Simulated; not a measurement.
# Monte Carlo simulation of the spins in NiS

NiS (space group P6₃/mmc, No. 194); a = 3.425 Å and c = 5.340 Å. Classical Heisenberg spins (512 of them), simulated by Monte Carlo with exchange couplings computed with PBEsol with a Hubbard term (U − J = 6.0 eV on Ni, a chosen value on which the result depends).

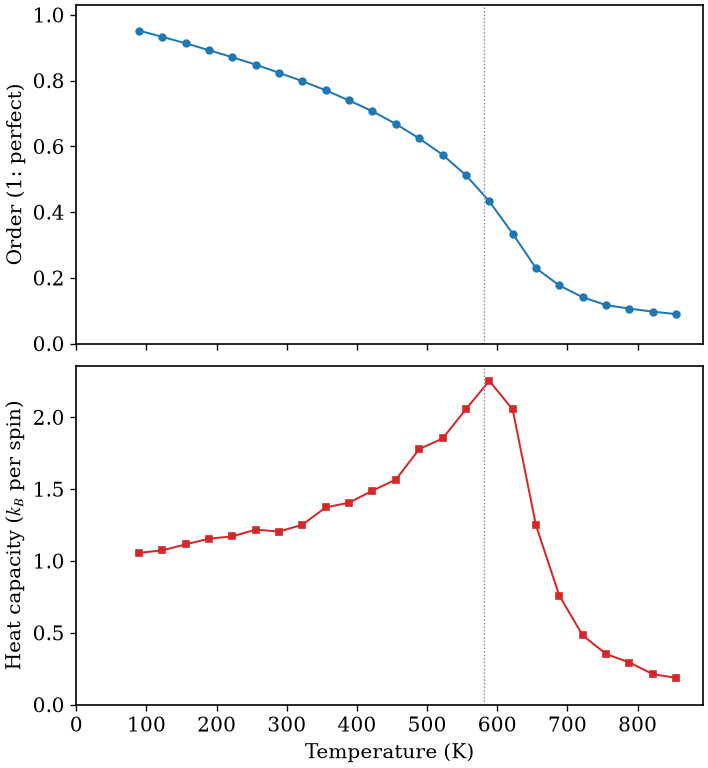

The heat capacity peaks near 581 K, where the antiferromagnetic order breaks down. Mean-field theory with the same couplings puts the transition at 740 K, about 30 % higher, because it leaves out the fluctuations of neighbouring spins. Couplings and temperature belong to the order that was computed; the real material may order differently. Above the peak a little order remains because the simulated piece of crystal is finite, and the scatter of the points is statistical. Towards low temperature the heat capacity tends to one k_B per spin, not to zero: the spins are classical vectors.

Run time: 27 min on 4 threads of Arm Neoverse V1, shared host (SCF, exchange couplings and bands, from a saved state, PBEsol+U, spin-polarised, NiS, 4 atoms, k-mesh 10×10×6, cutoff 420 eV). The earlier runs whose files it reads are not counted.
